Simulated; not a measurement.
# Pt: two normal modes frozen in, part 2 of 2

Aim: map the energy of Pt (Fm-3m, No. 225; 2 atoms in the cell) over two coordinates, and find its wells, ridges and stiffness.

DFT PBE, scalar-relativistic, plane waves, PAW. The steps go on from the part before.

**12. Grid point (−0.095 Å, −0.048 Å)**

The COD entry's cell or inner coordinates are ideal or old and differ from later refinements, so a difference from it is no clean test against experiment.

input.yaml

```yaml
crystal:
  lattice:
    - [0.0, -1.9849647118, -1.9849647118]
    - [0.0, 1.9849647118, -1.9849647118]
    - [3.9699294236, 0.0, 0.0]
  atoms:
    - { symbol: Pt, position: [0.5359704128, 0.4880098624, 0.5] }
    - { symbol: Pt, position: [-0.0359704128, 0.0119901376, 0.0] }
basis:
  ecutwfc: 420
kpoints:
  mp_grid: { grid: [16, 16, 12] }
hamiltonian:
  xc: pbe
  pseudopotentials: { kind: paw, paw: { folder: soft_1 } }
scf:
  occupations: { method: gaussian, width: 0.15 }
output:
  forces: true
  stress: true
  eigenvalues: true
```

Command:

```
> dft run input.yaml --threads 2 --pin off --max-ram 4096MiB --backend cpu --events-out ev --progress --plain --runs-dir out
```

What it wrote, shortened:

```text
[...]
SCF converged after 7 iterations
Free energy (F): -25049.324743 eV
[...]
E sigma→0 (E₀):  -25049.302388 eV
Entropy (-TS):   -0.044710 eV (-22.355 meV/atom)
Fermi energy:    22.294849 eV
[...]
--- Forces (eV/Å), atoms counted from 1 ---
  atom   1  Pt     0.00000000     0.93289114     0.34704214
  atom   2  Pt     0.00000000    -0.93289114    -0.34704214
[...]
--- Stress (GPa, compression-positive) ---
        4.804026       0.000000       0.000000
        0.000000       2.811658      -0.744924
        0.000000      -0.744924       0.677482
  P = ⅓ Tr σ = 2.7644 GPa (27.644 kbar)
--- Band table (eV; the first three rows and the last of 910) ---
  k-point 0: bands = ["-76.1628", "-76.1213", "-30.5406", "-30.2785", "-30.2267", "-30.1087", "-30.1059", "-30.0824", "12.4537", "15.5641", "16.0822", "18.5665", "18.6073", "18.8454", "20.6228", "20.8343", "22.2086", "22.4816", "22.8061", "24.1435", "30.7638", "33.6298"]
[...]
```

It took 25 s on 2 threads of Arm Neoverse N1, shared host; peak memory 0.69 GiB.

Energy on the map's scale: 112 meV.

**13. Changing settings: occupations.method tetrahedron_uncorrected, eigensolver.kind davidson, n_extra_bands 4, width left out**

input.yaml: that of step 12 with these lines changed.

```diff
@@ -16,6 +16,8 @@
 scf:
-  occupations: { method: gaussian, width: 0.15 }
+  occupations: { method: tetrahedron_uncorrected }
+  eigensolver: { kind: davidson }
+  n_extra_bands: 4
 output:
   forces: true
+  eigenvalues: true
   stress: true
-  eigenvalues: true
```

Command:

```
> dft run input.yaml --threads 2 --pin off --max-ram 4096MiB --backend cpu --events-out ev --progress --plain --runs-dir out
```

What it wrote, shortened:

```text
Warning: RAYON_NUM_THREADS=2 ignored (pool sized by the plan → 2); use --threads N
scf.n_extra_bands = 4 over 18 filled bands (N_el = 36.0): the run solves 22 bands
[...]
[... 3 set-up lines as earlier in the session ...]
[...]
davidson cushion auto → on  (no smearing: the cushion is to keep the highest requested band from converging to the state above it; pin scf.eigensolver.cushion to override)
Crystal: 2 atoms, lattice volume = 31.284 Å³
Basis set: ecut = 420 eV, 633 PW (Γ), exchange–correlation on 40×40×54 points (8 copies of the dense FFT grid, shifted against one another)
Bands: 22, of which v1, the nominal top of the filled ones, is band 18 counted from 1 (17 counted from 0)
[... 2 set-up lines as earlier in the session ...]
k-points: 910 of 3072
[...]
SCF iter   1: F=—  HF=-25049.918322 eV  |F-HF|=—  |Δ(HF+E_count)|=         —  Δρ=8.46e-2  dr2=2.15e0  ethr=1.00e-1  ⟨swp⟩=4.5  Hψ=58206  notcnv=0
[...]
SCF iter   7: F=-25049.268770 eV  HF=-25049.268770 eV  |F-HF|=8.24e-9  |Δ(HF+E_count)|=   1.75e-7  Δρ=1.04e-5  dr2=2.59e-8  ethr=2.14e-9  ⟨swp⟩=3.0  Hψ=48059  notcnv=0
[...]
SCF converged after 7 iterations
Free energy (F): -25049.268770 eV
[...]
E sigma→0 (E₀):  -25049.268770 eV
Entropy (-TS):   -0.000171 eV (-0.085 meV/atom)
Fermi energy:    22.288849 eV
[...]
--- Forces (eV/Å), atoms counted from 1 ---
  atom   1  Pt     0.00000000     0.89987937     0.32954980
  atom   2  Pt     0.00000000    -0.89987937    -0.32954980
[...]
--- Stress (GPa, compression-positive) ---
        4.583092       0.000000       0.000000
        0.000000       3.214296      -0.807913
        0.000000      -0.807913       0.868986
  P = ⅓ Tr σ = 2.8888 GPa (28.888 kbar)
--- Band table (eV; the first three rows and the last of 910) ---
[... band rows left out ...]
[...]
```

Wall time 32 s (2 threads of Arm Neoverse N1, shared host); peak memory 0.62 GiB.

```tsv
run	ending	energy change	pressure (GPa)	gap (eV)	force (eV/Å)	cycles	time
step 12	converged	0	2.8	0.00	1.00	7	25 s
variant	converged	+16.8 meV/atom (σ→0)	2.9	0.00	0.96	7	32 s
```

Changing the smearing and solver moves the energy by +16.8 meV/atom (σ→0 values), and the largest force goes from 1.00 to 0.96 eV/Å.

**14. Energy over the grid**

21 points were computed, 100 more follow by symmetry. Energies in meV, from the relaxed high-symmetry cell:

```
amplitude of mode 5 (121 cm⁻¹), largest displacement (Å) ↓, amplitude of mode 4 (121 cm⁻¹), largest displacement (Å) →  −0.119  −0.095  −0.071  −0.048  −0.024  0.000  0.024  0.048  0.071  0.095  0.119
                                                                                                                 0.119     240     204     179     162     152    149    152    162    179    204    240
                                                                                                                 0.095     204     164     133     112     100     96    100    112    133    164    204
                                                                                                                 0.071     179     133      98      73      59     54     59     73     98    133    179
                                                                                                                 0.048     162     112      73      46      29     24     29     46     73    112    162
                                                                                                                 0.024     152     100      59      29      12      6     12     29     59    100    152
                                                                                                                 0.000     149      96      54      24       6      0      6     24     54     96    149
                                                                                                                −0.024     152     100      59      29      12      6     12     29     59    100    152
                                                                                                                −0.048     162     112      73      46      29     24     29     46     73    112    162
                                                                                                                −0.071     179     133      98      73      59     54     59     73     98    133    179
                                                                                                                −0.095     204     164     133     112     100     96    100    112    133    164    204
                                                                                                                −0.119     240     204     179     162     152    149    152    162    179    204    240
```

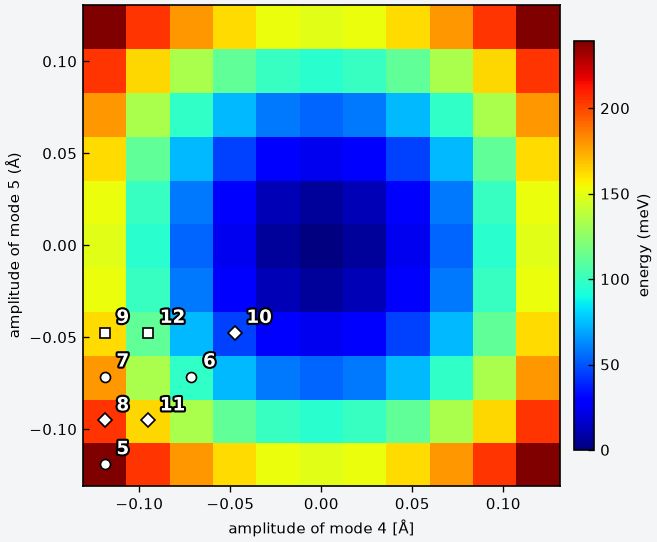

The map; numbers mark the steps of this session that print a point's run. Drawn: one coloured cell a grid point.

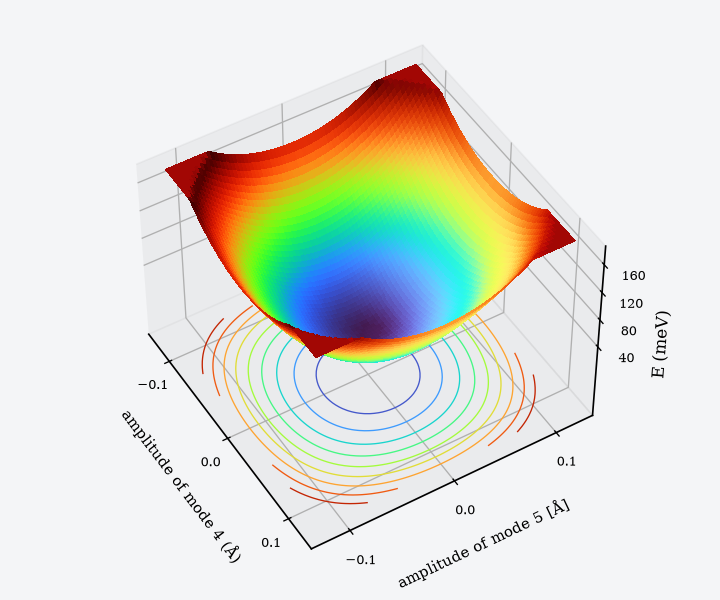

The same map in relief. In the figure: a relief with its contours projected below, the highest walls cut off. Between grid points the surface is interpolated.

The pressure (GPa) at each point:

```csv
"amplitude of mode 5 (121 cm⁻¹), largest displacement (Å) ↓, amplitude of mode 4 (121 cm⁻¹), largest displacement (Å) →",−0.119,−0.095,−0.071,−0.048,−0.024,0.000,0.024,0.048,0.071,0.095,0.119
0.119,6.2,5.2,4.5,4.0,3.7,3.6,3.7,4.0,4.5,5.2,6.2
0.095,5.2,4.1,3.3,2.8,2.4,2.3,2.4,2.8,3.3,4.1,5.2
0.071,4.5,3.3,2.5,1.8,1.5,1.4,1.5,1.8,2.5,3.3,4.5
0.048,4.0,2.8,1.8,1.2,0.8,0.7,0.8,1.2,1.8,2.8,4.0
0.024,3.7,2.4,1.5,0.8,0.4,0.2,0.4,0.8,1.5,2.4,3.7
0.000,3.6,2.3,1.4,0.7,0.2,0.1,0.2,0.7,1.4,2.3,3.6
−0.024,3.7,2.4,1.5,0.8,0.4,0.2,0.4,0.8,1.5,2.4,3.7
−0.048,4.0,2.8,1.8,1.2,0.8,0.7,0.8,1.2,1.8,2.8,4.0
−0.071,4.5,3.3,2.5,1.8,1.5,1.4,1.5,1.8,2.5,3.3,4.5
−0.095,5.2,4.1,3.3,2.8,2.4,2.3,2.4,2.8,3.3,4.1,5.2
−0.119,6.2,5.2,4.5,4.0,3.7,3.6,3.7,4.0,4.5,5.2,6.2
```

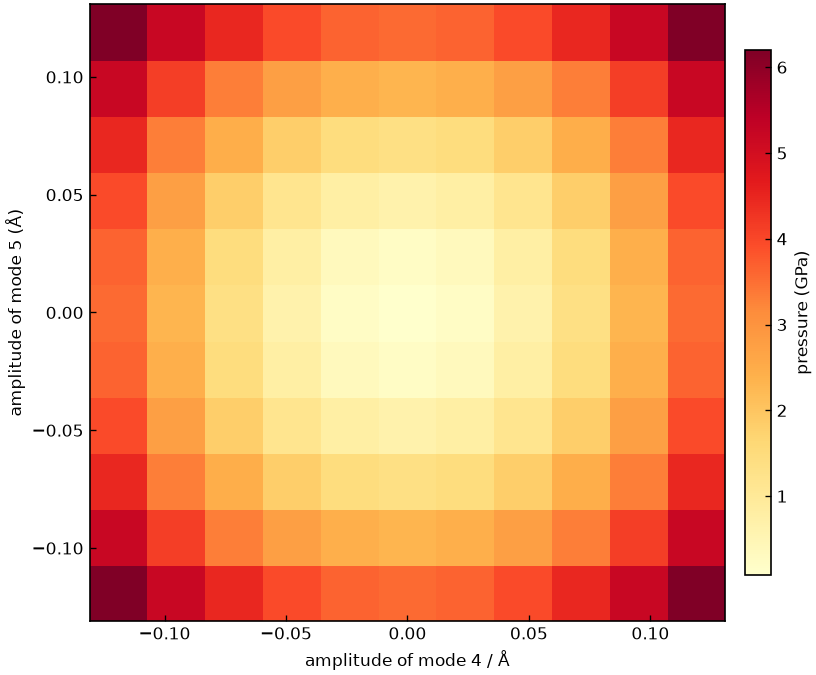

The pressure over the grid. The picture shows one coloured cell a grid point.

**15. What came out**

This closing draws on all 2 parts.

```
                                                                                                                                  quantity                                                                              value
                                                                                                                              lowest point                                                          (0.000 Å, 0.000 Å), 0 meV
                                                                                                                    highest computed point                                     (−0.119 Å, −0.119 Å), 240 meV above the lowest
                                                                                                                                     modes                                                               6 from 0 to 181 cm⁻¹
                                                                                                                            pressure (GPa)  0.1 at (0.000 Å, 0.000 Å) to 6.2 at (−0.119 Å, −0.119 Å); 0.1 at the lowest point
                                                                                                                       time for all points                                                  6.9 min on 2 threads, shared host
step 13, run with occupations.method tetrahedron_uncorrected, eigensolver.kind davidson, n_extra_bands 4, width left out (against step 12)                      +16.8 meV/atom; the largest force goes from 1.00 to 0.96 eV/Å
```

The cell is stable against its own zone-centre modes, which says nothing of other wave vectors. The lowest computed point is at (0.000 Å, 0.000 Å), which is the relaxed high-symmetry cell itself. The grid shows no well of another kind. The highest computed point, (−0.119 Å, −0.119 Å), lies 240 meV above the lowest. Round the minimum the two coordinates are nearly uncoupled. Spin-orbit coupling is left out for Pt.
